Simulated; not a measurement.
**Molecular dynamics, with input and output: C$_{2}$H$_{5}$ClGe (part 1 of 2)**

- system: C$_{2}$H$_{5}$ClGe
- method: RKS revPBE/def2-SVP

The geometry comes from this level: PBE0-D4/def2-TZVP. Figures and captions count atoms from 1; the log counts them from 0 in places.

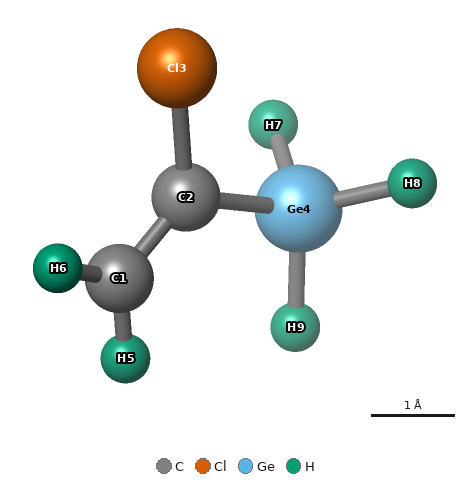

Fig. 1: The starting structure (ball-and-stick view, seen at a tilt; atoms are numbered from 1 in the order of the input). Sticks mark near contacts. Bond lengths as drawn: C–C 1.32 Å, C–Cl 1.74 Å, C–Ge 1.95 Å, C–H 1.08 Å and Ge–H 1.53 to 1.54 Å.

**Input**
```yaml
crystal:
  periodic: [false, false, false]
  atoms:
    - {symbol: C, position_ang: [0.566818, 1.473163, -0.234353]}
    - {symbol: C, position_ang: [0.493308, 0.170971, -0.465725]}
    - {symbol: Cl, position_ang: [1.491907, -0.560434, -1.685450]}
    - {symbol: Ge, position_ang: [-0.687103, -1.061542, 0.477406]}
    - {symbol: H, position_ang: [-0.060410, 1.921520, 0.527904]}
    - {symbol: H, position_ang: [1.239280, 2.123007, -0.783967]}
    - {symbol: H, position_ang: [-1.634319, -1.721391, -0.533533]}
    - {symbol: H, position_ang: [0.160487, -2.139084, 1.166629]}
    - {symbol: H, position_ang: [-1.481369, -0.252510, 1.513988]}
basis:
  gaussian: {orbitals: def2-SVP}
hamiltonian: {xc: {name: revPBE}}
md: {timestep: 0.5 fs, n_steps: 30, ensemble: nvt_nose_hoover, temperature: 700, initial_velocities: maxwell_boltzmann, seed: 920}
```

Hardware: 4 threads of Intel Xeon @ 2.60GHz, 23 GiB of memory available, shared host.

Launch command:
```bash
dft run in.yaml --threads 4 --pin off --events-out ev --progress --plain --max-ram 10444MiB
```

**What the program printed**
```
Functional definition: revPBE
  name "revPBE"
  cite "Zhang & Yang, Phys. Rev. Lett. 80, 890 (1998) doi:10.1103/PhysRevLett.80.890"
  cite "Perdew, Burke & Ernzerhof, Phys. Rev. Lett. 77, 3865 (1996) doi:10.1103/PhysRevLett.77.3865"
  parameter kappa = 1.245
  parameter beta = 0.06672455060314922
  exchange = pbe_x(kappa = kappa, mu = beta*pi^2/3)
  correlation = pbe_c(beta = beta)
1152 factors; their error is unknown
mean field evaluation 1: about -71167.2268 eV, gradient 5.8e1 eV
mean field evaluation 2: about -71148.7670 eV, gradient 9.6e1 eV
mean field evaluation 4: about -71175.4253 eV, gradient 7.7e0 eV
mean field evaluation 8: about -71175.5934 eV, gradient 1.4e-1 eV
mean field evaluation 16: about -71175.5277 eV, gradient 2.1e-4 eV
mean field -71175.52774692 eV, -2615.6524001937 hartree, gradient 6.8e-5 eV, S^2 0.000000; 0 other end points of the search recorded, 0 dependent functions left out
the calculation of the forces begins
reference -71175.52778991 eV, -2615.6524017736 hartree; 33, 33 occupied and 70, 70 virtual orbitals, 1152 factors
md step     0: t =     0.00 fs  T =   700.0 K  F+E_penalty+E_count = -71175.52774692 eV  E_kin = 0.633374 eV  conserved = -71174.89437292 eV  (27 SCF iters)
these checks for a lower state are left out or cut short: starts, cluster_reference, orbital_swaps, neighbouring_geometries, increment
1152 factors; their error is unknown
mean field -71175.52808263 eV, -2615.6524125310 hartree, gradient 9.2e-6 eV, S^2 0.000000; 0 other end points of the search recorded, 0 dependent functions left out
the calculation of the forces begins
reference -71175.52812567 eV, -2615.6524141128 hartree; 33, 33 occupied and 70, 70 virtual orbitals, 1152 factors
md step     1: t =     0.50 fs  T =   700.4 K  F+E_penalty+E_count = -71175.52808263 eV  E_kin = 0.633709 eV  conserved = -71174.89437371 eV  (32 SCF iters)
[... from here on the SCF iterations and repeated set-up lines of each step are left out, up to the last step ...]
md step     2: t =     1.00 fs  T =   685.5 K  F+E_penalty+E_count = -71175.51443403 eV  E_kin = 0.620256 eV  conserved = -71174.89417827 eV  (32 SCF iters)
md step     3: t =     1.50 fs  T =   658.4 K  F+E_penalty+E_count = -71175.48964239 eV  E_kin = 0.595767 eV  conserved = -71174.89387664 eV  (32 SCF iters)
md step     4: t =     2.00 fs  T =   624.2 K  F+E_penalty+E_count = -71175.45832691 eV  E_kin = 0.564773 eV  conserved = -71174.89355718 eV  (32 SCF iters)
md step     5: t =     2.50 fs  T =   588.2 K  F+E_penalty+E_count = -71175.42549978 eV  E_kin = 0.532224 eV  conserved = -71174.89328411 eV  (32 SCF iters)
md step     6: t =     3.00 fs  T =   555.3 K  F+E_penalty+E_count = -71175.39550496 eV  E_kin = 0.502423 eV  conserved = -71174.89309945 eV  (32 SCF iters)
md step     7: t =     3.50 fs  T =   528.6 K  F+E_penalty+E_count = -71175.37131376 eV  E_kin = 0.478319 eV  conserved = -71174.89302571 eV  (31 SCF iters)
md step     8: t =     4.00 fs  T =   509.6 K  F+E_penalty+E_count = -71175.35413121 eV  E_kin = 0.461111 eV  conserved = -71174.89307030 eV  (32 SCF iters)
md step     9: t =     4.50 fs  T =   497.5 K  F+E_penalty+E_count = -71175.34327042 eV  E_kin = 0.450120 eV  conserved = -71174.89322481 eV  (31 SCF iters)
md step    10: t =     5.00 fs  T =   489.5 K  F+E_penalty+E_count = -71175.33630334 eV  E_kin = 0.442947 eV  conserved = -71174.89346127 eV  (30 SCF iters)
md step    11: t =     5.50 fs  T =   481.8 K  F+E_penalty+E_count = -71175.32953342 eV  E_kin = 0.435946 eV  conserved = -71174.89372904 eV  (32 SCF iters)
md step    12: t =     6.00 fs  T =   469.8 K  F+E_penalty+E_count = -71175.31884090 eV  E_kin = 0.425073 eV  conserved = -71174.89395251 eV  (32 SCF iters)
md step    13: t =     6.50 fs  T =   449.9 K  F+E_penalty+E_count = -71175.30090063 eV  E_kin = 0.407092 eV  conserved = -71174.89404093 eV  (32 SCF iters)
md step    14: t =     7.00 fs  T =   421.0 K  F+E_penalty+E_count = -71175.27458132 eV  E_kin = 0.380945 eV  conserved = -71174.89392109 eV  (32 SCF iters)
md step    15: t =     7.50 fs  T =   385.4 K  F+E_penalty+E_count = -71175.24201045 eV  E_kin = 0.348763 eV  conserved = -71174.89358813 eV  (32 SCF iters)
md step    16: t =     8.00 fs  T =   349.0 K  F+E_penalty+E_count = -71175.20854245 eV  E_kin = 0.315795 eV  conserved = -71174.89314599 eV  (32 SCF iters)
md step    17: t =     8.50 fs  T =   319.2 K  F+E_penalty+E_count = -71175.18109700 eV  E_kin = 0.288774 eV  conserved = -71174.89278273 eV  (29 SCF iters)
md step    18: t =     9.00 fs  T =   301.9 K  F+E_penalty+E_count = -71175.16530021 eV  E_kin = 0.273158 eV  conserved = -71174.89266556 eV  (31 SCF iters)
md step    19: t =     9.50 fs  T =   299.2 K  F+E_penalty+E_count = -71175.16298799 eV  E_kin = 0.270752 eV  conserved = -71174.89282920 eV  (32 SCF iters)
md step    20: t =    10.00 fs  T =   308.6 K  F+E_penalty+E_count = -71175.17169296 eV  E_kin = 0.279211 eV  conserved = -71174.89315375 eV  (32 SCF iters)
md step    21: t =    10.50 fs  T =   324.6 K  F+E_penalty+E_count = -71175.18636757 eV  E_kin = 0.293661 eV  conserved = -71174.89346855 eV  (32 SCF iters)
md step    22: t =    11.00 fs  T =   341.7 K  F+E_penalty+E_count = -71175.20195030 eV  E_kin = 0.309154 eV  conserved = -71174.89366034 eV  (32 SCF iters)
md step    23: t =    11.50 fs  T =   356.3 K  F+E_penalty+E_count = -71175.21515985 eV  E_kin = 0.322430 eV  conserved = -71174.89370961 eV  (32 SCF iters)
md step    24: t =    12.00 fs  T =   367.3 K  F+E_penalty+E_count = -71175.22490445 eV  E_kin = 0.332354 eV  conserved = -71174.89365793 eV  (32 SCF iters)
md step    25: t =    12.50 fs  T =   375.1 K  F+E_penalty+E_count = -71175.23173397 eV  E_kin = 0.339422 eV  conserved = -71174.89355890 eV  (32 SCF iters)
md step    26: t =    13.00 fs  T =   381.3 K  F+E_penalty+E_count = -71175.23704270 eV  E_kin = 0.344989 eV  conserved = -71174.89345086 eV  (31 SCF iters)
md step    27: t =    13.50 fs  T =   387.5 K  F+E_penalty+E_count = -71175.24243894 eV  E_kin = 0.350636 eV  conserved = -71174.89336049 eV  (32 SCF iters)
md step    28: t =    14.00 fs  T =   395.4 K  F+E_penalty+E_count = -71175.24931328 eV  E_kin = 0.357738 eV  conserved = -71174.89330464 eV  (32 SCF iters)
md step    29: t =    14.50 fs  T =   405.8 K  F+E_penalty+E_count = -71175.25852735 eV  E_kin = 0.367141 eV  conserved = -71174.89329883 eV  (32 SCF iters)
these checks for a lower state are left out or cut short: starts, cluster_reference, orbital_swaps, neighbouring_geometries, increment
1152 factors; their error is unknown
mean field -71175.27014793 eV, -2615.6429336056 hartree, gradient 1.3e-5 eV, S^2 0.000000; 0 other end points of the search recorded, 0 dependent functions left out
the calculation of the forces begins
reference -71175.27019118 eV, -2615.6429351949 hartree; 33, 33 occupied and 70, 70 virtual orbitals, 1152 factors
1152 factors; their error is unknown
mean field evaluation 256: about -71175.3364 eV, gradient 3.5e-1 eV
mean field -71175.27014793 eV, -2615.6429336056 hartree, gradient 1.3e-5 eV, S^2 0.000000; 1 other end points of the search recorded, 0 dependent functions left out
the calculation of the forces begins
reference -71175.27019118 eV, -2615.6429351949 hartree; 33, 33 occupied and 70, 70 virtual orbitals, 1152 factors
md step    30: t =    15.00 fs  T =   418.8 K  F+E_penalty+E_count = -71175.27014793 eV  E_kin = 0.378901 eV  conserved = -71174.89335620 eV  (28 SCF iters)
```

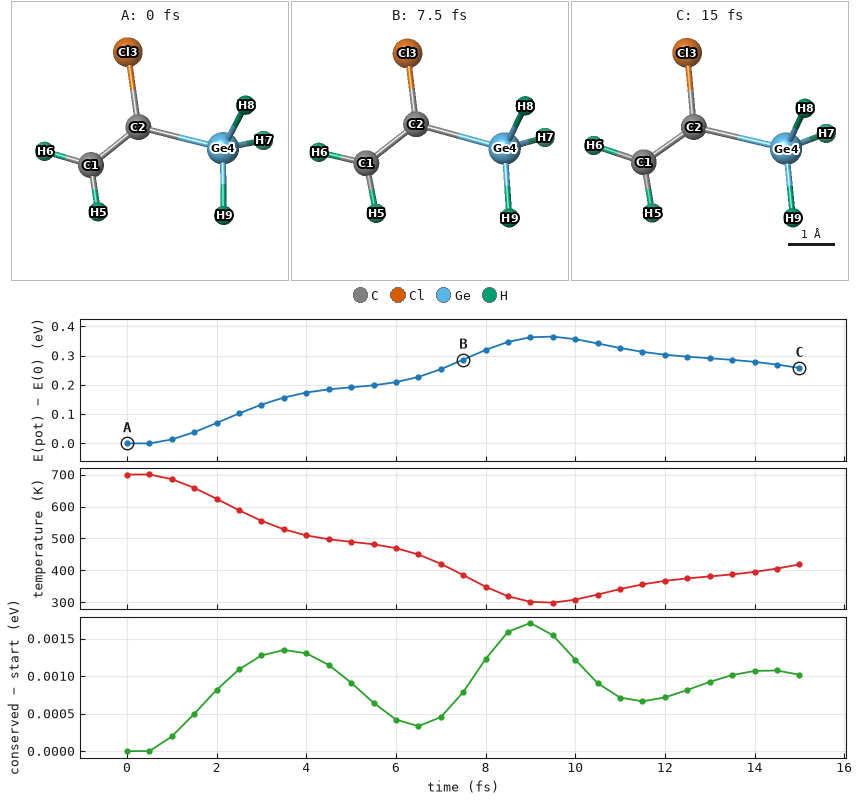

Fig. 2: Frames of the molecular dynamics (ball-and-stick, seen at a tilt) above the curves, on which the letters mark them. The trajectory kept here has 31 frames over 15 fs. The temperature starts at 700 K, ranges from 299 to 700 K and averages 357 K over the second half. The potential energy ends 0.258 eV above its first value. The conserved quantity stays within 0.0017 eV. After an unweighted best fit of the last frame on the first, the root-mean-square displacement is 0.16 Å.

```
Total energy: -71175.27019118 eV, -2615.6429351949 hartree
Atom 0 at     0.691652     1.571073    -0.316165 Å, force    -0.100461     1.834661     0.275346 eV/Å
Atom 1 at     0.562977     0.251659    -0.475376 Å, force    -1.121054    -1.191024     0.404867 eV/Å
Atom 2 at     1.491325    -0.534293    -1.699763 Å, force     0.803121    -0.733069    -0.491886 eV/Å
Atom 3 at    -0.720368    -1.104722     0.503035 Å, force     0.484076     1.107125    -0.876087 eV/Å
Atom 4 at    -0.122292     2.070549     0.275093 Å, force     0.820154    -0.032118     0.023964 eV/Å
Atom 5 at     1.507121     2.230691    -0.803311 Å, force    -1.210506    -0.966886     0.444355 eV/Å
Atom 6 at    -1.550015    -1.863783    -0.577499 Å, force     0.120369     0.066691     0.068462 eV/Å
Atom 7 at     0.170595    -2.082720     1.278815 Å, force     0.179024    -0.165603     0.116016 eV/Å
Atom 8 at    -1.682047    -0.359401     1.464475 Å, force     0.025277     0.080224     0.034963 eV/Å
Dipole moment:    -0.148628     0.080597     0.167501 e Å
```

**Trajectory as extended XYZ (Å, eV, eV/Å), 22 of the 31 frames kept, from step=0 to step=30**
```
9
Properties=species:S:1:pos:R:3:forces:R:3 step=0 time_fs=0.0 energy=-71175.52775 temperature=700.0
C     0.5668    1.4732   -0.2344    0.0051   0.8840   0.2054
C     0.4933    0.1710   -0.4657   -0.1409  -0.8807  -0.0630
Cl    1.4919   -0.5604   -1.6854    0.3965  -0.3646  -0.5008
Ge   -0.6871   -1.0615    0.4774   -0.0929  -0.0987   0.0738
H    -0.0604    1.9215    0.5279   -0.3427   0.2958   0.4309
H     1.2393    2.1230   -0.7840    0.3824   0.3943  -0.3085
H    -1.6343   -1.7214   -0.5335   -0.1829  -0.1387  -0.1715
H     0.1605   -2.1391    1.1666    0.1376  -0.2123   0.1332
H    -1.4814   -0.2525    1.5140   -0.1621   0.1211   0.2006
9
Properties=species:S:1:pos:R:3:forces:R:3 step=1 time_fs=0.5 energy=-71175.52808 temperature=700.4
C     0.5719    1.4754   -0.2372    0.2892   1.1397  -0.0654
C     0.4992    0.1709   -0.4699   -0.2821  -0.7102   0.1077
Cl    1.4906   -0.5585   -1.6846    0.5139  -0.4498  -0.6086
Ge   -0.6885   -1.0632    0.4783    0.1373  -0.0070   0.0757
H    -0.0702    1.9278    0.5113   -0.3126   0.2680   0.4382
H     1.2561    2.1429   -0.7851    0.0243   0.0006  -0.0405
H    -1.6256   -1.7192   -0.5283   -0.2916  -0.2282  -0.2972
H     0.1627   -2.1373    1.1715    0.1254  -0.1956   0.1213
H    -1.4868   -0.2604    1.5079   -0.2038   0.1826   0.2689
9
Properties=species:S:1:pos:R:3:forces:R:3 step=3 time_fs=1.5 energy=-71175.48964 temperature=658.4
C     0.5823    1.4807   -0.2431    0.6265   1.5559  -0.3808
C     0.5109    0.1702   -0.4781   -0.5661  -0.2927   0.4674
Cl    1.4880   -0.5547   -1.6830    0.7576  -0.6299  -0.8379
Ge   -0.6911   -1.0664    0.4802    0.5533   0.1495   0.1047
H    -0.0918    1.9421    0.4813   -0.1376   0.1417   0.3307
H     1.2892    2.1818   -0.7872   -0.5748  -0.6747   0.3779
H    -1.6106   -1.7168   -0.5204   -0.4766  -0.3869  -0.5175
H     0.1680   -2.1350    1.1821    0.0826  -0.1417   0.0833
H    -1.4993   -0.2747    1.4977   -0.2648   0.2788   0.3721
9
Properties=species:S:1:pos:R:3:forces:R:3 step=4 time_fs=2.0 energy=-71175.45833 temperature=624.2
C     0.5877    1.4838   -0.2461    0.6629   1.6791  -0.4271
C     0.5165    0.1698   -0.4821   -0.7083  -0.0521   0.6540
Cl    1.4869   -0.5529   -1.6823    0.8818  -0.7235  -0.9577
Ge   -0.6924   -1.0680    0.4812    0.7209   0.2133   0.1218
H    -0.1032    1.9498    0.4675   -0.0053   0.0525   0.2370
H     1.3040    2.1992   -0.7871   -0.7857  -0.9239   0.5099
H    -1.6047   -1.7169   -0.5181   -0.5407  -0.4466  -0.5979
H     0.1709   -2.1344    1.1877    0.0540  -0.1076   0.0589
H    -1.5065   -0.2809    1.4939   -0.2796   0.3088   0.4011
9
Properties=species:S:1:pos:R:3:forces:R:3 step=6 time_fs=3.0 energy=-71175.39550 temperature=555.3
C     0.5988    1.4910   -0.2524    0.5125   1.7135  -0.3613
C     0.5274    0.1690   -0.4896   -0.9889   0.4699   1.0305
Cl    1.4847   -0.5494   -1.6810    1.1291  -0.9130  -1.2007
Ge   -0.6950   -1.0712    0.4830    0.9390   0.3089   0.1351
H    -0.1257    1.9654    0.4415    0.2936  -0.1403   0.0350
H     1.3276    2.2270   -0.7831   -1.0148  -1.2244   0.6211
H    -1.5968   -1.7203   -0.5180   -0.5884  -0.5076  -0.6696
H     0.1772   -2.1339    1.1992   -0.0117  -0.0330   0.0043
H    -1.5229   -0.2911    1.4892   -0.2703   0.3260   0.4056
```

Run time: the run behind this (9 atoms in its input) took 26 s of wall time on 4 threads of Intel Xeon at 2.6 GHz. The machine was shared, and the program was a development build.
